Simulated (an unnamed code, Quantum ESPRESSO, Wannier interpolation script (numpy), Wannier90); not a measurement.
# Fe: intrinsic Hall effects, part 2 of 3

How large a transverse current does the Berry curvature of Fe drive, and how does it follow the filling?

Quantum ESPRESSO and Wannier90; PBEsol, plane waves, spinors with spin–orbit coupling; Wannier interpolation.

So far. Step 2 (SCF on spinors): The run ends ferromagnetic, in the typed pattern.

### 7. Check of the interpolation

Level of this step: PBEsol plane-wave DFT on spinors with spin-orbit coupling, PseudoDojo norm-conserving fully relativistic potentials; Wannier interpolation (Wannier90).

Before any sum the model is held against the path.

w.win reads:

```
(the same file with)
geninterp = true
```

The run is started by

```console
> OMP_NUM_THREADS=1 postw90.x w > geninterp.out
```

The log of the run:

```text
[excerpt: banners, tables of k-points and intermediate centres left out]
                                    SYSTEM
                                    ------
                              Lattice Vectors (Ang)
                    a_1    -1.420163   1.420163   1.420163
                    a_2     1.420163  -1.420163   1.420163
                    a_3     1.420163   1.420163  -1.420163
                   Unit Cell Volume:      11.45710  (Ang^3)
                        Reciprocal-Space Vectors (Ang^-1)
                    b_1     0.000000   2.212135   2.212135
                    b_2     2.212135   0.000000   2.212135
                    b_3     2.212135   2.212135   0.000000
 *----------------------------------------------------------------------------*
 |   Site       Fractional Coordinate          Cartesian Coordinate (Ang)     |
 +----------------------------------------------------------------------------+
 | fe   1   0.00000   0.00000   0.00000   |    0.00000   0.00000   0.00000    |
 *----------------------------------------------------------------------------*
 *-------------------------------- POSTW90 -----------------------------------*
 |  Number of Wannier Functions               :                18             |
 |  Number of electrons per state             :                 1             |
 |  Scissor shift applied to conduction bands :             0.000             |
 |  Number of valence bands                   :       not defined             |
 |  Fermi energy (eV)                         :             0.000             |
 |  Output verbosity (1=low, 5=high)          :                 1             |
 |  Timing Level (1=low, 5=high)              :                 1             |
 |  Optimisation (0=memory, 3=speed)          :                 3             |
[... cut ...]
 |  Global interpolation k-points defined     :                 F             |
 *----------------------------------------------------------------------------*
 *----------------------------------------------------------------------------*
 *------------------------Generic Band Interpolation--------------------------*
 |  Compute Properties at given k-points      :                 T             |
 |  Calculate band gradients                  :                 F             |
 |  Write data into a single file             :                 T             |
 *----------------------------------------------------------------------------*
 *---------------------------------- K-MESH ----------------------------------*
 +----------------------------------------------------------------------------+
 |                    Distance to Nearest-Neighbour Shells                    |
 |                    ------------------------------------                    |
 |          Shell             Distance (Ang^-1)          Multiplicity         |
 |          -----             -----------------          ------------         |
 +----------------------------------------------------------------------------+
 | The b-vectors are chosen automatically                                     |
 | The following shells are used:                       1                     |
 +----------------------------------------------------------------------------+
 |                        Shell   # Nearest-Neighbours                        |
 |                        -----   --------------------                        |
 |                          1              12                                 |
 +----------------------------------------------------------------------------+
 | Completeness relation is fully satisfied [Eq. (B1), PRB 56, 12847 (1997)]  |
 +----------------------------------------------------------------------------+
 |                  b_k Vectors (Ang^-1) and Weights (Ang^2)                  |
 |                  ----------------------------------------                  |
 |            No.         b_k(x)      b_k(y)      b_k(z)        w_b           |
 |            ---        --------------------------------     --------        |
 +----------------------------------------------------------------------------+
 |                           b_k Directions (Ang^-1)                          |
 |                           -----------------------                          |
 |            No.           x           y           z                         |
 |            ---        --------------------------------                     |
 +----------------------------------------------------------------------------+
 Reading restart information from file w.chk :
 written on   at 19:31:18 ... done
 *---------------------------------------------------------------------------*
 |                      Generic Band Interpolation routines                  |
 *---------------------------------------------------------------------------*
 |                                All done.                                  |
 *---------------------------------------------------------------------------*
 All done: postw90 exiting
```

Hardware: 1 MPI rank of Arm Neoverse N1, shared host.

Wannier model against the run's bands. Electronic bands along the path, in eV, zero at the Fermi level; # counts the bands kept:

```tsv
point	#5	#6	#7	#8	#9	#10	#11	#12
Γ	-2.29	-1.10	-1.09	-0.33	-0.31	-0.28	1.70	1.70
H	0.08	0.11	0.15	2.38	2.42	2.46	10.71	10.76
N	-1.04	-0.89	0.37	0.38	0.53	1.57	1.97	2.74
Γ	-2.29	-1.10	-1.09	-0.33	-0.31	-0.28	1.70	1.70
P	-1.82	-1.82	-0.86	-0.86	2.00	2.00	9.30	9.31
H	0.08	0.11	0.15	2.38	2.42	2.46	10.71	10.76
```

The same for DFT:

```tsv
point	#5	#6	#7	#8	#9	#10	#11	#12
Γ	-2.29	-1.10	-1.09	-0.33	-0.31	-0.28	1.70	1.70
H	0.07	0.11	0.14	2.38	2.42	2.45	9.60	9.66
N	-1.03	-0.89	0.38	0.43	0.53	1.57	1.97	2.72
Γ	-2.29	-1.10	-1.09	-0.33	-0.31	-0.28	1.70	1.70
P	-1.80	-1.79	-0.86	-0.86	2.02	2.02	8.50	8.53
H	0.07	0.11	0.14	2.38	2.42	2.45	9.60	9.66
```

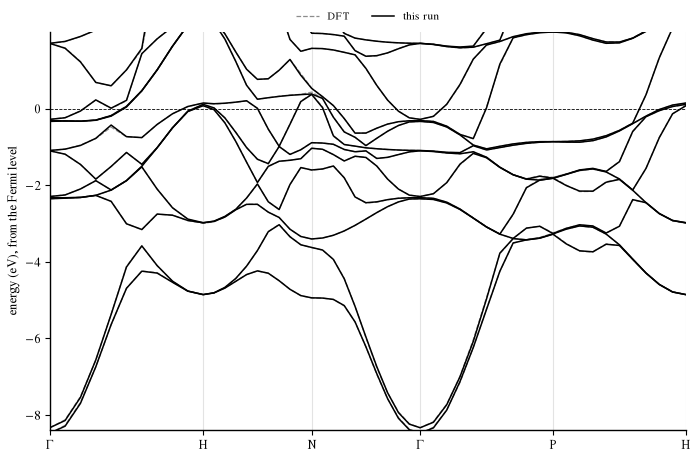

Electronic bands along the path; dashed: DFT.

Numbers from this step:

* miss along the path near the Fermi energy, r.m.s.: 0.0071 eV
* miss along the path near the Fermi energy, largest: 0.0535 eV

### 8. Hall conductivity by postw90

postw90 sums the same curvature point by point at zero temperature, here on a coarse mesh as a check of size and sign.

w.win reads:

```
(the same file with)
berry = true
berry_task = ahc
berry_kmesh = 35 35 35
berry_curv_adpt_kmesh = 5
berry_curv_adpt_kmesh_thresh = 200
fermi_energy_min = 17.1986
fermi_energy_max = 19.1986
fermi_energy_step = 0.1
```

The run is started by

```console
> OMP_NUM_THREADS=1 mpirun -n 4 postw90.x w > ahc.out
```

The log of the run:

```text
[excerpt: banners, tables of k-points and intermediate centres left out]
                                    SYSTEM
                                    ------
                              Lattice Vectors (Ang)
                    a_1    -1.420163   1.420163   1.420163
                    a_2     1.420163  -1.420163   1.420163
                    a_3     1.420163   1.420163  -1.420163
                   Unit Cell Volume:      11.45710  (Ang^3)
                        Reciprocal-Space Vectors (Ang^-1)
                    b_1     0.000000   2.212135   2.212135
                    b_2     2.212135   0.000000   2.212135
                    b_3     2.212135   2.212135   0.000000
 *----------------------------------------------------------------------------*
 |   Site       Fractional Coordinate          Cartesian Coordinate (Ang)     |
 +----------------------------------------------------------------------------+
 | fe   1   0.00000   0.00000   0.00000   |    0.00000   0.00000   0.00000    |
 *----------------------------------------------------------------------------*
 *-------------------------------- POSTW90 -----------------------------------*
 |  Number of Wannier Functions               :                18             |
 |  Number of electrons per state             :                 1             |
 |  Scissor shift applied to conduction bands :             0.000             |
 |  Number of valence bands                   :       not defined             |
 |  Fermi energy     :      21 steps from   17.199 to   19.199 eV             |
 |  Output verbosity (1=low, 5=high)          :                 1             |
 |  Timing Level (1=low, 5=high)              :                 1             |
 |  Optimisation (0=memory, 3=speed)          :                 3             |
[... cut ...]
 ==========     0.4640     0.4640  -481.9343
 Fermi energy (ev):   18.1986
  Points triggering refinement:   80( 0.19%)
 AHC (S/cm)       x          y          z
 ==========     0.4568     0.4568  -679.9612
 Fermi energy (ev):   18.2986
  Points triggering refinement:    8( 0.02%)
 AHC (S/cm)       x          y          z
 ==========     0.0688     0.0688  -457.1573
 Fermi energy (ev):   18.3986
  Points triggering refinement:    8( 0.02%)
 AHC (S/cm)       x          y          z
 ==========    -0.0205    -0.0205  -453.1796
 Fermi energy (ev):   18.4986
  Points triggering refinement:   16( 0.04%)
 AHC (S/cm)       x          y          z
 ==========     0.6689     0.6689  -712.2231
 Fermi energy (ev):   18.5986
  Points triggering refinement:    0( 0.00%)
 AHC (S/cm)       x          y          z
 ==========     0.0000     0.0000  -411.9092
 Fermi energy (ev):   18.6986
  Points triggering refinement:    0( 0.00%)
 AHC (S/cm)       x          y          z
 ==========     0.0000     0.0000  -449.6606
 Fermi energy (ev):   18.7986
  Points triggering refinement:    0( 0.00%)
 AHC (S/cm)       x          y          z
 ==========    -0.0000     0.0000  -500.2618
 Fermi energy (ev):   18.8986
  Points triggering refinement:    0( 0.00%)
 AHC (S/cm)       x          y          z
 ==========     0.0000     0.0000  -331.5677
 Fermi energy (ev):   18.9986
  Points triggering refinement:    0( 0.00%)
 AHC (S/cm)       x          y          z
 ==========     0.0000     0.0000  -408.3356
 Fermi energy (ev):   19.0986
  Points triggering refinement:    0( 0.00%)
 AHC (S/cm)       x          y          z
 ==========     0.0000     0.0000  -337.8462
 Fermi energy (ev):   19.1986
  Points triggering refinement:    0( 0.00%)
 AHC (S/cm)       x          y          z
 ==========     0.0000     0.0000  -231.6282
 All done: postw90 exiting
```

Hardware: 4 MPI ranks.

T = 0 K, mesh [35, 35, 35]. Anomalous Hall conductivity against shift of the Fermi energy, zero at the Fermi energy typed for the model:

```tsv
shift of the Fermi energy (eV)	yz = zx (S/cm)	xy (S/cm)
-1.000	-1.8	-856
-0.900	-49.2	-657
-0.800	0	368
-0.700	0	254
-0.600	1.3	-18.7
-0.500	0	-227
-0.400	0.7	-415
-0.300	0.2	-592
-0.200	0	-498
-0.100	0.5	-482
0.000	0.5	-680
0.100	0.1	-457
0.200	0	-453
0.300	0.7	-712
0.400	0	-412
0.500	0	-450
0.600	0	-500
0.700	0	-332
0.800	0	-408
0.900	0	-338
1.000	0	-232
```

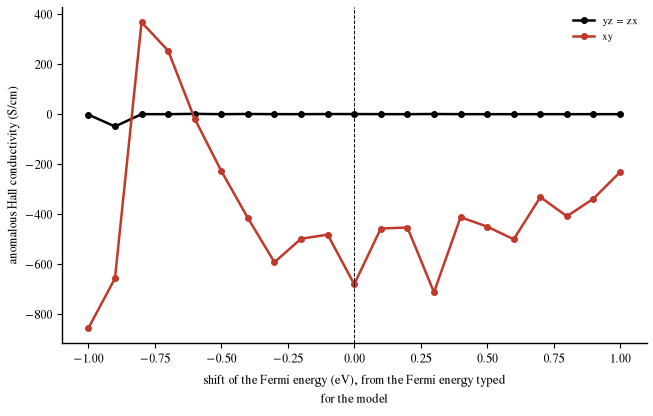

Anomalous Hall conductivity, plotted against shift of the Fermi energy.

The scan is centred on the Fermi energy typed for the model. At zero temperature and on this coarse mesh it is a rough check: at zero shift it gives (0, 0, -680) S/cm, and the dense sum at 300 K, made further on, gives (0, 0, -710).

### 9. Orbital magnetisation by postw90

The orbital magnetisation comes from the same model with one more set of matrix elements.

w.win reads:

```
(the same file with)
berry = true
berry_task = morb
berry_kmesh = 42 42 42
fermi_energy = 18.1986
```

The run is started by

```console
> OMP_NUM_THREADS=1 mpirun -n 4 postw90.x w > morb.out
```

The log of the run:

```text
[excerpt: banners, tables of k-points and intermediate centres left out]
                                    SYSTEM
                                    ------
                              Lattice Vectors (Ang)
                    a_1    -1.420163   1.420163   1.420163
                    a_2     1.420163  -1.420163   1.420163
                    a_3     1.420163   1.420163  -1.420163
                   Unit Cell Volume:      11.45710  (Ang^3)
                        Reciprocal-Space Vectors (Ang^-1)
                    b_1     0.000000   2.212135   2.212135
                    b_2     2.212135   0.000000   2.212135
                    b_3     2.212135   2.212135   0.000000
 *----------------------------------------------------------------------------*
 |   Site       Fractional Coordinate          Cartesian Coordinate (Ang)     |
 +----------------------------------------------------------------------------+
 | fe   1   0.00000   0.00000   0.00000   |    0.00000   0.00000   0.00000    |
 *----------------------------------------------------------------------------*
 *-------------------------------- POSTW90 -----------------------------------*
 |  Number of Wannier Functions               :                18             |
 |  Number of electrons per state             :                 1             |
 |  Scissor shift applied to conduction bands :             0.000             |
 |  Number of valence bands                   :       not defined             |
 |  Fermi energy (eV)                         :            18.199             |
 |  Output verbosity (1=low, 5=high)          :                 1             |
 |  Timing Level (1=low, 5=high)              :                 1             |
 |  Optimisation (0=memory, 3=speed)          :                 3             |
[... cut ...]
 |  Upper eigenvalue for optical responses    :            21.867             |
 |  Using global smearing parameters                                          |
 |  Grid size                                 :    42 x  42 x  42             |
 |  Adaptive refinement                       :              none             |
 *----------------------------------------------------------------------------*
 *---------------------------------- K-MESH ----------------------------------*
 +----------------------------------------------------------------------------+
 |                    Distance to Nearest-Neighbour Shells                    |
 |                    ------------------------------------                    |
 |          Shell             Distance (Ang^-1)          Multiplicity         |
 |          -----             -----------------          ------------         |
 +----------------------------------------------------------------------------+
 | The b-vectors are chosen automatically                                     |
 | The following shells are used:                       1                     |
 +----------------------------------------------------------------------------+
 |                        Shell   # Nearest-Neighbours                        |
 |                        -----   --------------------                        |
 |                          1              12                                 |
 +----------------------------------------------------------------------------+
 | Completeness relation is fully satisfied [Eq. (B1), PRB 56, 12847 (1997)]  |
 +----------------------------------------------------------------------------+
 |                  b_k Vectors (Ang^-1) and Weights (Ang^2)                  |
 |                  ----------------------------------------                  |
 |            No.         b_k(x)      b_k(y)      b_k(z)        w_b           |
 |            ---        --------------------------------     --------        |
 +----------------------------------------------------------------------------+
 |                           b_k Directions (Ang^-1)                          |
 |                           -----------------------                          |
 |            No.           x           y           z                         |
 |            ---        --------------------------------                     |
 +----------------------------------------------------------------------------+
 Reading restart information from file w.chk :
 written on   at 19:31:18 ... done
 Reading overlaps from w.mmn in get_AA_R
 Reading overlaps from w.mmn in get_BB_R
 Reading uHu overlaps from w.uHu in get_CC_R
 Properties calculated in module  b e r r y
   * Orbital magnetization
 Interpolation grid: 42 42 42
 Fermi energy (ev) =   18.198600
 M_orb (bohr magn/cell)        x          y          z
 ======================     -0.0000000001     0.0000000001    -0.0650476237
 All done: postw90 exiting
```

M_orb = (0.0000, 0.0000, -0.0650) μB a cell, in postw90's sign (it counts the electron's negative charge, so orbital angular momentum parallel to the spin gives a negative number along the spin axis). The atom-centred orbital moment of the model is 0.056 μB; the modern theory also counts itinerant currents.

(Continued in part 3 of 3.)

[Logs and program files are shortened in this print: banners, set-up blocks, solver, clock and traceback lines can be left out without a mark of their own.]

[Logs are printed without paths, hosts, clocks, repeated set-up lines and the standing remarks that a program may print on its own settings, such as how far it seeks lower states.]

[Hosts, paths, dates, database ids (printed as entryN), source tags and the programs' standing remarks are cut or masked in the printed files.]

[Where a cell is said to come from a database of computed structures, the database is the Materials Project.]

[Lattice constants of own cells that a recipe calls measured were typed without a cited source.]

[This study's Quantum ESPRESSO runs used version 7.5.]
